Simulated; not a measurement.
# GeSe (triplet): PBE, BLYP, r2SCAN, B97M-V, PBE0, B3LYP over vertical spin and charge gaps, def2-QZVPP

How well do these functionals follow the top wave-function level for GeSe (triplet) over vertical spin and charge gaps?

Computed with an electronic-structure code, Gaussian basis. Level: def2-QZVPP, all electrons in the functionals.

The runs, in order: PBE, BLYP, r2SCAN, B97M-V, PBE0, B3LYP, at charge 0, triplet; charge 0, singlet; charge 0, quintet; charge 1, doublet; charge 1, quartet.

10 further runs of the same task are left out: 10 set aside as unsound or not needed.

### Step 1. The geometry

The geometry is a PBE0/def2-TZVP stationary point (not a proven minimum). No spin-orbit coupling is included. The filled d shell of Ge, Se may be among the frozen orbitals whatever the setting's name suggests; the logs give the count.

2 atoms, charge 0, spin multiplicity 3.

Atoms are counted from 1 here; the program's logs count them from 0.

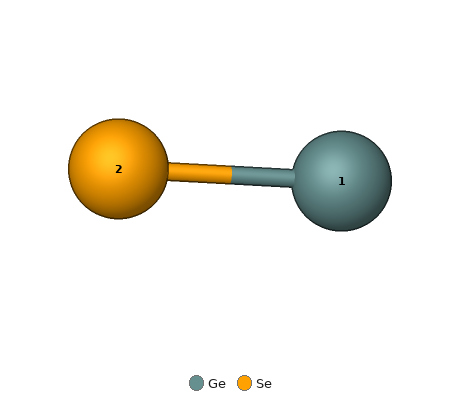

The geometry (germanium teal, selenium orange); atoms are numbered from 1 in the order of the file.

No dispersion term is added; B97M-V holds VV10 nonlocal correlation. B3LYP takes the VWN-RPA correlation.

The geometry shown and the zero of energy belong to the point charge 0, triplet. The yardstick, RCCSD(T), and other wave-function levels (R restricted, U unrestricted, valence and pair active spaces) come from earlier runs.

### Step 2. PBE, charge 0, triplet

File in.yaml:

```yaml
crystal:
  periodic: [false, false, false]
  atoms:
    - {symbol: Ge, position_ang: [0.000000, 0.000000, 0.000000]}
    - {symbol: Se, position_ang: [0.000000, 0.000000, 2.397400]}
basis:
  gaussian: {orbitals: "def2-QZVPP.json"}
magnetization: {spin_polarized: true, initial_magnetization: 2}
hamiltonian: {xc: {name: PBE}}
output: {orbitals: {seedname: orbitals}}
```

Command:

```console
$ dft run in.yaml --threads 1 --pin off --events-out ev --progress --plain --max-ram 2393MiB
```

Output (excerpt; [...] marks lines left out):

```text
Functional definition: PBE
  name "PBE"
  cite "Perdew, Burke & Ernzerhof, Phys. Rev. Lett. 77, 3865 (1996) doi:10.1103/PhysRevLett.77.3865"
  parent pbe
[...]
997 factors; their error is unknown
[...]
mean field -121850.88584883 eV, -4477.9374614475 hartree, gradient 2.3e-5 eV, S^2 2.005788; 12 other end points of the search recorded, 0 dependent functions left out
reference -121850.88587876 eV, -4477.9374625476 hartree; 34, 32 occupied and 144, 146 virtual orbitals, 997 factors
Total energy: -121850.88587876 eV, -4477.9374625476 hartree
```

It took 36 s on 1 thread of AMD EPYC 7R43, shared host; peak memory 0.42 GiB.

From the report: ⟨S²⟩ of the determinant 2.006 (pure triplet: 2.00).

### Step 3. PBE, charge 0, singlet

Changes to in.yaml since step 2:

```diff
@@ -7,3 +7,3 @@
   gaussian: {orbitals: "def2-QZVPP.json"}
-magnetization: {spin_polarized: true, initial_magnetization: 2}
+magnetization: {spin_polarized: true, initial_magnetization: 0}
 hamiltonian: {xc: {name: PBE}}
```

Launched as before.

Output (excerpt; [...] marks lines left out):

```text
Functional definition: PBE
  name "PBE"
  cite "Perdew, Burke & Ernzerhof, Phys. Rev. Lett. 77, 3865 (1996) doi:10.1103/PhysRevLett.77.3865"
  parent pbe
[...]
997 factors; their error is unknown
[...]
mean field -121852.92816431 eV, -4478.0125151570 hartree, gradient 5.2e-5 eV, S^2 0.000000; 1 other end points of the search recorded, 0 dependent functions left out
reference -121852.92819249 eV, -4478.0125161929 hartree; 33, 33 occupied and 145, 145 virtual orbitals, 997 factors
Total energy: -121852.92819249 eV, -4478.0125161929 hartree
```

It took 6 s on 1 thread of AMD EPYC 7R43, shared host.

From the report: ⟨S²⟩ of the determinant 0.000 (pure singlet: 0.00).

From charge 0, triplet: -2.042 eV.

### Step 4. PBE, charge 0, quintet

Changes to in.yaml since step 3:

```diff
@@ -7,3 +7,3 @@
   gaussian: {orbitals: "def2-QZVPP.json"}
-magnetization: {spin_polarized: true, initial_magnetization: 0}
+magnetization: {spin_polarized: true, initial_magnetization: 4}
 hamiltonian: {xc: {name: PBE}}
```

Same command.

Output (excerpt; [...] marks lines left out):

```text
Functional definition: PBE
  name "PBE"
  cite "Perdew, Burke & Ernzerhof, Phys. Rev. Lett. 77, 3865 (1996) doi:10.1103/PhysRevLett.77.3865"
  parent pbe
[...]
997 factors; their error is unknown
[...]
mean field -121848.21116049 eV, -4477.8391684640 hartree, gradient 4.2e-6 eV, S^2 6.003993; 6 other end points of the search recorded, 0 dependent functions left out
reference -121848.21119268 eV, -4477.8391696471 hartree; 35, 31 occupied and 143, 147 virtual orbitals, 997 factors
Total energy: -121848.21119268 eV, -4477.8391696471 hartree
```

It took 25 s on 1 thread of AMD EPYC 7R43, shared host; peak memory 0.44 GiB.

From the report: ⟨S²⟩ of the determinant 6.004 (pure quintet: 6.00).

From charge 0, triplet: +2.675 eV.

### Step 5. PBE, charge 1, doublet

Changes to in.yaml since step 4:

```diff
@@ -7,3 +7,4 @@
   gaussian: {orbitals: "def2-QZVPP.json"}
-magnetization: {spin_polarized: true, initial_magnetization: 4}
+total_charge: 1
+magnetization: {spin_polarized: true, initial_magnetization: 1}
 hamiltonian: {xc: {name: PBE}}
```

Launched as before.

Output (excerpt; [...] marks lines left out):

```text
Functional definition: PBE
  name "PBE"
  cite "Perdew, Burke & Ernzerhof, Phys. Rev. Lett. 77, 3865 (1996) doi:10.1103/PhysRevLett.77.3865"
  parent pbe
[...]
997 factors; their error is unknown
[...]
mean field -121843.77123571 eV, -4477.6760042378 hartree, gradient 1.4e-5 eV, S^2 0.756964; 10 other end points of the search recorded, 0 dependent functions left out
reference -121843.77126920 eV, -4477.6760054688 hartree; 33, 32 occupied and 145, 146 virtual orbitals, 997 factors
Total energy: -121843.77126920 eV, -4477.6760054688 hartree
```

Run time: 25 s. Hardware: 1 thread of AMD EPYC 7R43, shared host; peak memory 0.39 GiB.

From the report: ⟨S²⟩ of the determinant 0.757 (pure doublet: 0.75).

From charge 0, triplet: +7.115 eV.

### Step 6. PBE, charge 1, quartet

Changes to in.yaml since step 5:

```diff
@@ -8,3 +8,3 @@
 total_charge: 1
-magnetization: {spin_polarized: true, initial_magnetization: 1}
+magnetization: {spin_polarized: true, initial_magnetization: 3}
 hamiltonian: {xc: {name: PBE}}
```

Same command.

Output (excerpt; [...] marks lines left out):

```text
Functional definition: PBE
  name "PBE"
  cite "Perdew, Burke & Ernzerhof, Phys. Rev. Lett. 77, 3865 (1996) doi:10.1103/PhysRevLett.77.3865"
  parent pbe
[...]
997 factors; their error is unknown
[...]
mean field -121841.27598939 eV, -4477.5843056271 hartree, gradient 1.4e-6 eV, S^2 3.757537; 14 other end points of the search recorded, 0 dependent functions left out
reference -121841.27602619 eV, -4477.5843069795 hartree; 34, 31 occupied and 144, 147 virtual orbitals, 997 factors
Total energy: -121841.27602619 eV, -4477.5843069795 hartree
```

Wall time 54 s (1 thread of AMD EPYC 7R43, shared host); peak memory 0.44 GiB.

From the report: ⟨S²⟩ of the determinant 3.758 (pure quartet: 3.75).

From charge 0, triplet: +9.610 eV.

### Step 7. BLYP, charge 0, triplet

File in.yaml:

```yaml
crystal:
  periodic: [false, false, false]
  atoms:
    - {symbol: Ge, position_ang: [0.000000, 0.000000, 0.000000]}
    - {symbol: Se, position_ang: [0.000000, 0.000000, 2.397400]}
basis:
  gaussian: {orbitals: "def2-QZVPP.json"}
magnetization: {spin_polarized: true, initial_magnetization: 2}
hamiltonian: {xc: {name: BLYP}}
```

Launched as before.

Output (excerpt; [...] marks lines left out):

```text
Functional definition: BLYP
  name "BLYP"
  cite "Becke, Phys. Rev. A 38, 3098 (1988) doi:10.1103/PhysRevA.38.3098"
  cite "Lee, Yang & Parr, Phys. Rev. B 37, 785 (1988) doi:10.1103/PhysRevB.37.785"
[...]
997 factors; their error is unknown
[...]
mean field -121872.12758453 eV, -4478.7180808366 hartree, gradient 9.6e-6 eV, S^2 2.004161; 12 other end points of the search recorded, 0 dependent functions left out
reference -121872.12782544 eV, -4478.7180896896 hartree; 34, 32 occupied and 144, 146 virtual orbitals, 997 factors
Total energy: -121872.12782544 eV, -4478.7180896896 hartree
```

It took 40 s on 1 thread of AMD EPYC 7R43, shared host; peak memory 0.42 GiB.

From the report: ⟨S²⟩ of the determinant 2.004 (pure triplet: 2.00).

### Step 8. BLYP, charge 0, singlet

Changes to in.yaml since step 7:

```diff
@@ -7,3 +7,3 @@
   gaussian: {orbitals: "def2-QZVPP.json"}
-magnetization: {spin_polarized: true, initial_magnetization: 2}
+magnetization: {spin_polarized: true, initial_magnetization: 0}
 hamiltonian: {xc: {name: BLYP}}
```

Launched as before.

Output (excerpt; [...] marks lines left out):

```text
Functional definition: BLYP
  name "BLYP"
  cite "Becke, Phys. Rev. A 38, 3098 (1988) doi:10.1103/PhysRevA.38.3098"
  cite "Lee, Yang & Parr, Phys. Rev. B 37, 785 (1988) doi:10.1103/PhysRevB.37.785"
[...]
997 factors; their error is unknown
[...]
mean field -121874.25276346 eV, -4478.7961797216 hartree, gradient 2.4e-5 eV, S^2 0.000000; 1 other end points of the search recorded, 0 dependent functions left out
reference -121874.25300409 eV, -4478.7961885645 hartree; 33, 33 occupied and 145, 145 virtual orbitals, 997 factors
Total energy: -121874.25300409 eV, -4478.7961885645 hartree
```

Run time: 6.5 s. Hardware: 1 thread of AMD EPYC 7R43, shared host.

From the report: ⟨S²⟩ of the determinant 0.000 (pure singlet: 0.00).

From charge 0, triplet: -2.125 eV.

### Step 9. BLYP, charge 0, quintet

Changes to in.yaml since step 8:

```diff
@@ -7,3 +7,3 @@
   gaussian: {orbitals: "def2-QZVPP.json"}
-magnetization: {spin_polarized: true, initial_magnetization: 0}
+magnetization: {spin_polarized: true, initial_magnetization: 4}
 hamiltonian: {xc: {name: BLYP}}
```

Launched as before.

Output (excerpt; [...] marks lines left out):

```text
Functional definition: BLYP
  name "BLYP"
  cite "Becke, Phys. Rev. A 38, 3098 (1988) doi:10.1103/PhysRevA.38.3098"
  cite "Lee, Yang & Parr, Phys. Rev. B 37, 785 (1988) doi:10.1103/PhysRevB.37.785"
[...]
997 factors; their error is unknown
[...]
mean field -121869.25208765 eV, -4478.6124082753 hartree, gradient 1.8e-6 eV, S^2 6.003078; 18 other end points of the search recorded, 0 dependent functions left out
reference -121869.25232982 eV, -4478.6124171747 hartree; 35, 31 occupied and 143, 147 virtual orbitals, 997 factors
Total energy: -121869.25232982 eV, -4478.6124171747 hartree
```

Wall time 52 s (1 thread of AMD EPYC 7R43, shared host); peak memory 0.44 GiB.

From the report: ⟨S²⟩ of the determinant 6.003 (pure quintet: 6.00).

From charge 0, triplet: +2.875 eV.

### Step 10. BLYP, charge 1, doublet

Changes to in.yaml since step 9:

```diff
@@ -7,3 +7,4 @@
   gaussian: {orbitals: "def2-QZVPP.json"}
-magnetization: {spin_polarized: true, initial_magnetization: 4}
+total_charge: 1
+magnetization: {spin_polarized: true, initial_magnetization: 1}
 hamiltonian: {xc: {name: BLYP}}
```

The command is unchanged.

Output (excerpt; [...] marks lines left out):

```text
Functional definition: BLYP
  name "BLYP"
  cite "Becke, Phys. Rev. A 38, 3098 (1988) doi:10.1103/PhysRevA.38.3098"
  cite "Lee, Yang & Parr, Phys. Rev. B 37, 785 (1988) doi:10.1103/PhysRevB.37.785"
[...]
997 factors; their error is unknown
[...]
mean field -121865.21305632 eV, -4478.4639766117 hartree, gradient 1.9e-5 eV, S^2 0.754906; 11 other end points of the search recorded, 0 dependent functions left out
reference -121865.21330958 eV, -4478.4639859186 hartree; 33, 32 occupied and 145, 146 virtual orbitals, 997 factors
Total energy: -121865.21330958 eV, -4478.4639859186 hartree
```

Wall time 31 s (1 thread of AMD EPYC 7R43, shared host); peak memory 0.41 GiB.

From the report: ⟨S²⟩ of the determinant 0.755 (pure doublet: 0.75).

From charge 0, triplet: +6.915 eV.

### Step 11. BLYP, charge 1, quartet

Changes to in.yaml since step 10:

```diff
@@ -8,3 +8,3 @@
 total_charge: 1
-magnetization: {spin_polarized: true, initial_magnetization: 1}
+magnetization: {spin_polarized: true, initial_magnetization: 3}
 hamiltonian: {xc: {name: BLYP}}
```

The command is unchanged.

Output (excerpt; [...] marks lines left out):

```text
Functional definition: BLYP
  name "BLYP"
  cite "Becke, Phys. Rev. A 38, 3098 (1988) doi:10.1103/PhysRevA.38.3098"
  cite "Lee, Yang & Parr, Phys. Rev. B 37, 785 (1988) doi:10.1103/PhysRevB.37.785"
[...]
997 factors; their error is unknown
[...]
mean field -121862.59705990 eV, -4478.3678405164 hartree, gradient 9.6e-6 eV, S^2 3.755387; 16 other end points of the search recorded, 0 dependent functions left out
reference -121862.59731610 eV, -4478.3678499316 hartree; 34, 31 occupied and 144, 147 virtual orbitals, 997 factors
Total energy: -121862.59731610 eV, -4478.3678499316 hartree
```

It took 52 s on 1 thread of AMD EPYC 7R43, shared host; peak memory 0.44 GiB.

From the report: ⟨S²⟩ of the determinant 3.755 (pure quartet: 3.75).

From charge 0, triplet: +9.531 eV.

### Step 12. r2SCAN, charge 0, triplet

File in.yaml:

```yaml
crystal:
  periodic: [false, false, false]
  atoms:
    - {symbol: Ge, position_ang: [0.000000, 0.000000, 0.000000]}
    - {symbol: Se, position_ang: [0.000000, 0.000000, 2.397400]}
basis:
  gaussian: {orbitals: "def2-QZVPP.json"}
magnetization: {spin_polarized: true, initial_magnetization: 2}
hamiltonian: {xc: {name: r2SCAN}}
```

The command is unchanged.

Output (excerpt; [...] marks lines left out):

```text
Functional definition: r2SCAN
  name "r2SCAN"
  cite "Furness, Kaplan, Ning, Perdew & Sun, J. Phys. Chem. Lett. 11, 8208 (2020) doi:10.1021/acs.jpclett.0c02405"
  cite "Furness, Kaplan, Ning, Perdew & Sun, J. Phys. Chem. Lett. 11, 9248 (2020) doi:10.1021/acs.jpclett.0c03077"
  parent r2scan
[...]
997 factors; their error is unknown
[...]
mean field -121868.40203874 eV, -4478.5811695540 hartree, gradient 2.7e-5 eV, S^2 2.013747; 12 other end points of the search recorded, 0 dependent functions left out
reference -121868.40205157 eV, -4478.5811700254 hartree; 34, 32 occupied and 144, 146 virtual orbitals, 997 factors
Total energy: -121868.40205157 eV, -4478.5811700254 hartree
```

Run time: 92 s. Hardware: 1 thread of AMD EPYC 7R43, shared host; peak memory 0.46 GiB.

From the report: ⟨S²⟩ of the determinant 2.014 (pure triplet: 2.00).

### Step 13. r2SCAN, charge 0, singlet

Changes to in.yaml since step 12:

```diff
@@ -7,3 +7,3 @@
   gaussian: {orbitals: "def2-QZVPP.json"}
-magnetization: {spin_polarized: true, initial_magnetization: 2}
+magnetization: {spin_polarized: true, initial_magnetization: 0}
 hamiltonian: {xc: {name: r2SCAN}}
```

Launched as before.

Output (excerpt; [...] marks lines left out):

```text
Functional definition: r2SCAN
  name "r2SCAN"
  cite "Furness, Kaplan, Ning, Perdew & Sun, J. Phys. Chem. Lett. 11, 8208 (2020) doi:10.1021/acs.jpclett.0c02405"
  cite "Furness, Kaplan, Ning, Perdew & Sun, J. Phys. Chem. Lett. 11, 9248 (2020) doi:10.1021/acs.jpclett.0c03077"
  parent r2scan
[...]
997 factors; their error is unknown
[...]
mean field -121870.22612367 eV, -4478.6482034386 hartree, gradient 1.3e-5 eV, S^2 0.000000; 2 other end points of the search recorded, 0 dependent functions left out
reference -121870.22613625 eV, -4478.6482039009 hartree; 33, 33 occupied and 145, 145 virtual orbitals, 997 factors
Total energy: -121870.22613625 eV, -4478.6482039009 hartree
```

Run time: 14 s. Hardware: 1 thread of AMD EPYC 7R43, shared host; peak memory 0.28 GiB.

From the report: ⟨S²⟩ of the determinant 0.000 (pure singlet: 0.00).

From charge 0, triplet: -1.824 eV.

### Step 14. r2SCAN, charge 0, quintet

Changes to in.yaml since step 13:

```diff
@@ -7,3 +7,3 @@
   gaussian: {orbitals: "def2-QZVPP.json"}
-magnetization: {spin_polarized: true, initial_magnetization: 0}
+magnetization: {spin_polarized: true, initial_magnetization: 4}
 hamiltonian: {xc: {name: r2SCAN}}
```

The command is unchanged.

Output (excerpt; [...] marks lines left out):

```text
Functional definition: r2SCAN
  name "r2SCAN"
  cite "Furness, Kaplan, Ning, Perdew & Sun, J. Phys. Chem. Lett. 11, 8208 (2020) doi:10.1021/acs.jpclett.0c02405"
  cite "Furness, Kaplan, Ning, Perdew & Sun, J. Phys. Chem. Lett. 11, 9248 (2020) doi:10.1021/acs.jpclett.0c03077"
  parent r2scan
[...]
997 factors; their error is unknown
[...]
mean field -121865.85562996 eV, -4478.4875907573 hartree, gradient 9.5e-6 eV, S^2 6.008970; 6 other end points of the search recorded, 0 dependent functions left out
reference -121865.85564315 eV, -4478.4875912421 hartree; 35, 31 occupied and 143, 147 virtual orbitals, 997 factors
Total energy: -121865.85564315 eV, -4478.4875912421 hartree
```

Wall time 42 s (1 thread of AMD EPYC 7R43, shared host); peak memory 0.42 GiB.

From the report: ⟨S²⟩ of the determinant 6.009 (pure quintet: 6.00).

From charge 0, triplet: +2.546 eV.

### Step 15. r2SCAN, charge 1, doublet

Changes to in.yaml since step 14:

```diff
@@ -7,3 +7,4 @@
   gaussian: {orbitals: "def2-QZVPP.json"}
-magnetization: {spin_polarized: true, initial_magnetization: 4}
+total_charge: 1
+magnetization: {spin_polarized: true, initial_magnetization: 1}
 hamiltonian: {xc: {name: r2SCAN}}
```

Same command.

Output (excerpt; [...] marks lines left out):

```text
Functional definition: r2SCAN
  name "r2SCAN"
  cite "Furness, Kaplan, Ning, Perdew & Sun, J. Phys. Chem. Lett. 11, 8208 (2020) doi:10.1021/acs.jpclett.0c02405"
  cite "Furness, Kaplan, Ning, Perdew & Sun, J. Phys. Chem. Lett. 11, 9248 (2020) doi:10.1021/acs.jpclett.0c03077"
  parent r2scan
[...]
997 factors; their error is unknown
[...]
mean field -121861.05443499 eV, -4478.3111500963 hartree, gradient 8.7e-6 eV, S^2 0.764970; 9 other end points of the search recorded, 0 dependent functions left out
reference -121861.05444925 eV, -4478.3111506204 hartree; 33, 32 occupied and 145, 146 virtual orbitals, 997 factors
Total energy: -121861.05444925 eV, -4478.3111506204 hartree
```

Wall time 48 s (1 thread of AMD EPYC 7R43, shared host); peak memory 0.41 GiB.

From the report: ⟨S²⟩ of the determinant 0.765 (pure doublet: 0.75).

From charge 0, triplet: +7.348 eV.

### Step 16. r2SCAN, charge 1, quartet

Changes to in.yaml since step 15:

```diff
@@ -8,3 +8,3 @@
 total_charge: 1
-magnetization: {spin_polarized: true, initial_magnetization: 1}
+magnetization: {spin_polarized: true, initial_magnetization: 3}
 hamiltonian: {xc: {name: r2SCAN}}
```

Launched as before.

Output (excerpt; [...] marks lines left out):

```text
Functional definition: r2SCAN
  name "r2SCAN"
  cite "Furness, Kaplan, Ning, Perdew & Sun, J. Phys. Chem. Lett. 11, 8208 (2020) doi:10.1021/acs.jpclett.0c02405"
  cite "Furness, Kaplan, Ning, Perdew & Sun, J. Phys. Chem. Lett. 11, 9248 (2020) doi:10.1021/acs.jpclett.0c03077"
  parent r2scan
[...]
997 factors; their error is unknown
[...]
mean field -121858.72831781 eV, -4478.2256668669 hartree, gradient 6.3e-6 eV, S^2 3.765262; 11 other end points of the search recorded, 0 dependent functions left out
reference -121858.72833278 eV, -4478.2256674171 hartree; 34, 31 occupied and 144, 147 virtual orbitals, 997 factors
Total energy: -121858.72833278 eV, -4478.2256674171 hartree
```

Run time: 77 s. Hardware: 1 thread of AMD EPYC 7R43, shared host; peak memory 0.5 GiB.

From the report: ⟨S²⟩ of the determinant 3.765 (pure quartet: 3.75).

From charge 0, triplet: +9.674 eV.

### Step 17. B97M-V, charge 0, triplet

File in.yaml:

```yaml
crystal:
  periodic: [false, false, false]
  atoms:
    - {symbol: Ge, position_ang: [0.000000, 0.000000, 0.000000]}
    - {symbol: Se, position_ang: [0.000000, 0.000000, 2.397400]}
basis:
  gaussian: {orbitals: "def2-QZVPP.json"}
magnetization: {spin_polarized: true, initial_magnetization: 2}
hamiltonian: {xc: {name: B97M-V}}
```

Launched as before.

Output (excerpt; [...] marks lines left out):

```text
Functional definition: B97M-V
  name "B97M-V"
  cite "Mardirossian & Head-Gordon, J. Chem. Phys. 142, 074111 (2015) doi:10.1063/1.4907719"
  cite "Becke, J. Chem. Phys. 107, 8554 (1997) doi:10.1063/1.475007"
  cite "Vydrov & Van Voorhis, J. Chem. Phys. 133, 244103 (2010) doi:10.1063/1.3521275"
  # Of w^i u^j: cxij and so on, Table III.
[...]
  gx(w, u) = cx00 + cx01*u + cx02*u^2 + (cx10 + cx11*u)*w
[...]
      + integral(e_c_pw_mod_opposite_spin*gos(b97_w_opposite, b97_u_opposite)) + vv10(b, c)
997 factors; their error is unknown
[...]
mean field -121846.19088999 eV, -4477.7649248926 hartree, gradient 1.3e-5 eV, S^2 2.009246; 11 other end points of the search recorded, 0 dependent functions left out
reference -121846.19093312 eV, -4477.7649264778 hartree; 34, 32 occupied and 144, 146 virtual orbitals, 997 factors
Total energy: -121846.19093312 eV, -4477.7649264778 hartree
```

Run time: 1.9 min. Hardware: 1 thread of AMD EPYC 7R43, shared host; peak memory 0.52 GiB.

From the report: ⟨S²⟩ of the determinant 2.009 (pure triplet: 2.00).

### Step 18. B97M-V, charge 0, singlet

Changes to in.yaml since step 17:

```diff
@@ -7,3 +7,3 @@
   gaussian: {orbitals: "def2-QZVPP.json"}
-magnetization: {spin_polarized: true, initial_magnetization: 2}
+magnetization: {spin_polarized: true, initial_magnetization: 0}
 hamiltonian: {xc: {name: B97M-V}}
```

Same command.

Output (excerpt; [...] marks lines left out):

```text
Functional definition: B97M-V
  name "B97M-V"
  cite "Mardirossian & Head-Gordon, J. Chem. Phys. 142, 074111 (2015) doi:10.1063/1.4907719"
  cite "Becke, J. Chem. Phys. 107, 8554 (1997) doi:10.1063/1.475007"
  cite "Vydrov & Van Voorhis, J. Chem. Phys. 133, 244103 (2010) doi:10.1063/1.3521275"
  # Of w^i u^j: cxij and so on, Table III.
[...]
  gx(w, u) = cx00 + cx01*u + cx02*u^2 + (cx10 + cx11*u)*w
[...]
  gos(w, u) = cos00 + cos01*u + cos03*u^3 + cos10*w + cos32*w^3*u^2
[...]
      + integral(e_c_pw_mod_opposite_spin*gos(b97_w_opposite, b97_u_opposite)) + vv10(b, c)
997 factors; their error is unknown
[...]
mean field -121848.03864120 eV, -4477.8328284971 hartree, gradient 2.7e-5 eV, S^2 0.000000; 2 other end points of the search recorded, 0 dependent functions left out
reference -121848.03868208 eV, -4477.8328299995 hartree; 33, 33 occupied and 145, 145 virtual orbitals, 997 factors
Total energy: -121848.03868208 eV, -4477.8328299995 hartree
```

Wall time 21 s (1 thread of AMD EPYC 7R43, shared host); peak memory 0.32 GiB.

From the report: ⟨S²⟩ of the determinant 0.000 (pure singlet: 0.00).

From charge 0, triplet: -1.848 eV.

(Continued in part 2 of 2.)
